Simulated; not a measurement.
## Geometry relaxation of CH$_{3}$In

CH$_{3}$In, computed with RKS PBE0-D4/def2-TZVP.

Figures and captions count atoms from 1; the log counts them from 0 in places.

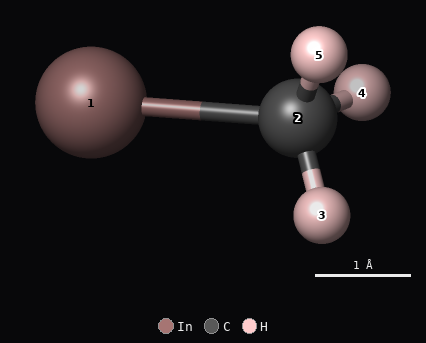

*The input geometry (ball-and-stick view, seen at a tilt; atoms are numbered from 1 in the order of the input). Sticks mark near contacts.*

Bond lengths as drawn: C–H 1.09 to 1.10 Å and C–In 2.26 Å.

Input:
```yaml
crystal:
  periodic: [false, false, false]
  atoms:
    - {symbol: In, position_ang: [-1.349629, -1.664415, 0.298184]}
    - {symbol: C, position_ang: [-1.748145, 0.274723, 1.396120]}
    - {symbol: H, position_ang: [-1.940493, 1.098244, 0.696621]}
    - {symbol: H, position_ang: [-2.617030, 0.204160, 2.057989]}
    - {symbol: H, position_ang: [-0.890367, 0.555649, 2.021474]}
basis:
  gaussian: {orbitals: def2-TZVP}
hamiltonian: {xc: pbe0, dispersion: d4}
relax: {f_tol: 0.005, max_steps: 200}
```

Launched with:
```bash
dft run in.yaml --threads 8 --pin off --events-out ev --progress --plain --max-ram 19148MiB
```

Log:
```
Functional definition: PBE0
  name "PBE0"
  cite "Adamo & Barone, J. Chem. Phys. 110, 6158 (1999) doi:10.1063/1.478522"
  cite "Perdew, Burke & Ernzerhof, Phys. Rev. Lett. 77, 3865 (1996) doi:10.1103/PhysRevLett.77.3865"
  parent pbe
  parameter a = 0.25
  parameter kappa = 0.804
  parameter beta = 0.06672455060314922
  exchange = (1 - a)*pbe_x(kappa = kappa, mu = beta*pi^2/3) + a*exact_x
  correlation = pbe_c(beta = beta)
793 factors; their error is unknown
mean field evaluation 1: about -6250.3339 eV, gradient 5.8e1 eV
mean field evaluation 2: about -6236.5974 eV, gradient 8.2e1 eV
mean field evaluation 4: about -6258.5437 eV, gradient 3.4e0 eV
mean field evaluation 8: about -6258.6064 eV, gradient 8.3e-2 eV
mean field -6258.60637651 eV, -229.9995421010 hartree, gradient 3.2e-5 eV, S^2 0.000000; 0 other end points of the search recorded, 0 dependent functions left out
the calculation of the forces begins
reference -6258.60640370 eV, -229.9995431001 hartree; 15, 15 occupied and 84, 84 virtual orbitals, 793 factors
relax step   1: F+E_penalty+E_count = -6258.66946181 eV  Δ(F+E_penalty+E_count) = +0.000e0 eV  max|allowed force component| = 1.960e-1 eV/Å  Δτ_max = 0.0000 Å  (25 SCF iters, accepted)
these checks for a lower state are left out or cut short: starts, cluster_reference, orbital_swaps, neighbouring_geometries, increment
793 factors; their error is unknown
mean field evaluation 16: about -6258.5598 eV, gradient 4.2e0 eV
mean field -6258.60970252 eV, -229.9996643295 hartree, gradient 2.1e-5 eV, S^2 0.000000; 0 other end points of the search recorded, 0 dependent functions left out
the calculation of the forces begins
reference -6258.60972943 eV, -229.9996653185 hartree; 15, 15 occupied and 84, 84 virtual orbitals, 793 factors
relax step   2: F+E_penalty+E_count = -6258.67297277 eV  Δ(F+E_penalty+E_count) = -3.511e-3 eV  max|allowed force component| = 6.742e-2 eV/Å  Δτ_max = 0.0320 Å  (30 SCF iters, accepted)
these checks for a lower state are left out or cut short: starts, cluster_reference, orbital_swaps, neighbouring_geometries, increment
793 factors; their error is unknown
mean field -6258.61013019 eV, -229.9996800463 hartree, gradient 1.8e-5 eV, S^2 0.000000; 0 other end points of the search recorded, 0 dependent functions left out
the calculation of the forces begins
reference -6258.61015717 eV, -229.9996810376 hartree; 15, 15 occupied and 84, 84 virtual orbitals, 793 factors
relax step   3: F+E_penalty+E_count = -6258.67335519 eV  Δ(F+E_penalty+E_count) = -3.824e-4 eV  max|allowed force component| = 7.013e-3 eV/Å  Δτ_max = 0.0074 Å  (31 SCF iters, accepted)
these checks for a lower state are left out or cut short: starts, cluster_reference, orbital_swaps, neighbouring_geometries, increment
793 factors; their error is unknown
mean field evaluation 32: about -6258.6100 eV, gradient 2.8e-1 eV
mean field -6258.61013527 eV, -229.9996802327 hartree, gradient 1.8e-5 eV, S^2 0.000000; 0 other end points of the search recorded, 0 dependent functions left out
the calculation of the forces begins
reference -6258.61016224 eV, -229.9996812241 hartree; 15, 15 occupied and 84, 84 virtual orbitals, 793 factors
relax step   4: F+E_penalty+E_count = -6258.67335855 eV  Δ(F+E_penalty+E_count) = -3.359e-6 eV  max|allowed force component| = 3.546e-4 eV/Å  Δτ_max = 0.0004 Å  (31 SCF iters, accepted)
```

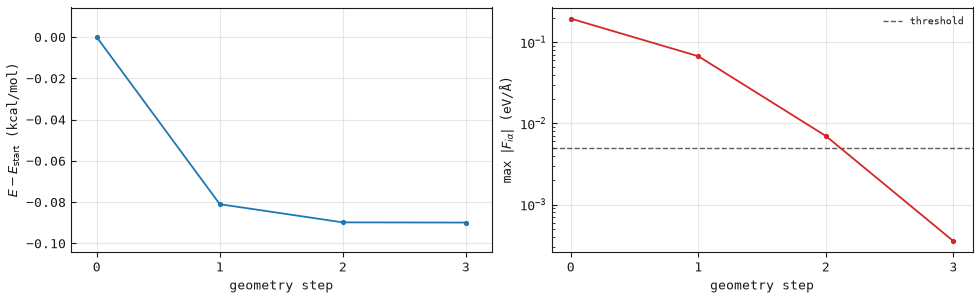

*Progress of the relaxation, step by step (the first geometry is step 0 here and step 1 in the log).*

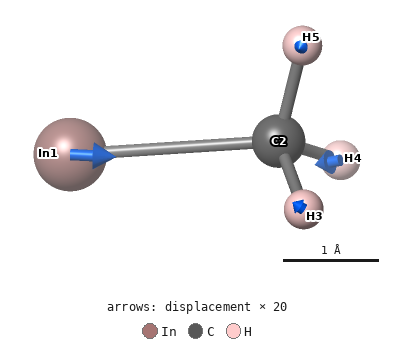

*The starting structure with the displacements as blue arrows, magnified 20 times (ball-and-stick view, seen at a tilt). The two geometries are laid on each other by the best rigid fit.*

After 3 geometry steps the energy has fallen by 0.09 kcal/mol. The largest force component goes from 0.2 to 0.00036 eV/Å. The atom that moves furthest after the best rigid fit is In1 (0.024 Å). By element the largest moves are In 0.024 Å, H 0.016 Å, C 0.003 Å. Among the contacts that change: In1–C2 2.264 → 2.238 Å. (Atoms are counted from 1 in the order of the input.)

```
793 factors; their error is unknown
mean field -6258.61013527 eV, -229.9996802327 hartree, gradient 1.8e-5 eV, S^2 0.000000; 1 other end points of the search recorded, 0 dependent functions left out
the calculation of the forces begins
reference -6258.61016224 eV, -229.9996812241 hartree; 15, 15 occupied and 84, 84 virtual orbitals, 793 factors
Total energy: -6258.67338553 eV, -230.0020046370 hartree
Atom 0 at    -1.358742    -1.645551     0.310762 Å, force    -0.000000     0.000058     0.000014 eV/Å
Atom 1 at    -1.745252     0.272985     1.395448 Å, force    -0.000019    -0.000355    -0.000114 eV/Å
Atom 2 at    -1.934674     1.094229     0.695025 Å, force    -0.000015     0.000076     0.000048 eV/Å
Atom 3 at    -2.618371     0.189036     2.052364 Å, force     0.000037     0.000123     0.000004 eV/Å
Atom 4 at    -0.888625     0.557661     2.016788 Å, force    -0.000003     0.000098     0.000047 eV/Å
Dipole moment:     0.006973    -0.034606    -0.019567 e Å
```

Trajectory as extended XYZ (Å, eV, eV/Å), 4 frames, from step=1 to step=4:
```
5
Properties=species:S:1:pos:R:3:forces:R:3 step=1 energy=-6258.66946
In   -1.3496   -1.6644    0.2982   -0.0490   0.1960   0.1144
C    -1.7481    0.2747    1.3961    0.0736  -0.0871  -0.0645
H    -1.9405    1.0982    0.6966    0.0521  -0.0427   0.0186
H    -2.6170    0.2042    2.0580   -0.0520  -0.0609   0.0091
H    -0.8904    0.5556    2.0215   -0.0247  -0.0053  -0.0776
5
Properties=species:S:1:pos:R:3:forces:R:3 step=2 energy=-6258.67297
In   -1.3610   -1.6396    0.3148    0.0153  -0.0674  -0.0391
C    -1.7444    0.2727    1.3945    0.0063   0.0566   0.0319
H    -1.9351    1.0934    0.6931    0.0063  -0.0053   0.0216
H    -2.6177    0.1855    2.0507   -0.0032   0.0114   0.0040
H    -0.8875    0.5563    2.0174   -0.0247   0.0047  -0.0184
5
Properties=species:S:1:pos:R:3:forces:R:3 step=3 energy=-6258.67335
In   -1.3589   -1.6455    0.3109    0.0007  -0.0025  -0.0016
C    -1.7451    0.2729    1.3951    0.0030   0.0062   0.0064
H    -1.9350    1.0944    0.6949    0.0028  -0.0022   0.0026
H    -2.6181    0.1890    2.0522   -0.0020  -0.0010  -0.0004
H    -0.8886    0.5575    2.0171   -0.0045  -0.0005  -0.0070
5
Properties=species:S:1:pos:R:3:forces:R:3 step=4 energy=-6258.67336
In   -1.3587   -1.6456    0.3108    0.0000   0.0001   0.0000
C    -1.7453    0.2730    1.3954    0.0000  -0.0004  -0.0001
H    -1.9347    1.0942    0.6950    0.0000   0.0001   0.0000
H    -2.6184    0.1890    2.0524    0.0000   0.0001   0.0000
H    -0.8886    0.5577    2.0168    0.0000   0.0001   0.0000
```

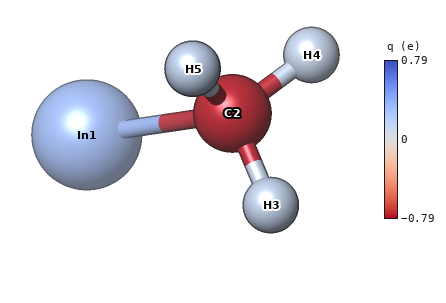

*Mulliken charges, as the colour of each atom (ball-and-stick view, seen at a tilt; atoms are numbered from 1 in the order of the input; Mulliken charges depend strongly on the basis).*

By element: In +0.37, C −0.75 and H +0.13 e.

Key numbers:

```tsv
quantity	value
outcome	converged
total energy	−6258.6734 eV
mean-field energy	−6258.6102 eV
dispersion energy	−0.0632 eV
SCF solution under orbital rotations	stable
largest force (length of the vector) at the end	under 0.001 eV/Å
dipole moment	0.19 D
hardware	8 threads of Arm Neoverse V1, 23 GiB of memory available, shared host
wall time	2.2 s (CPU time 13 s)
peak memory	0.54 GiB
```
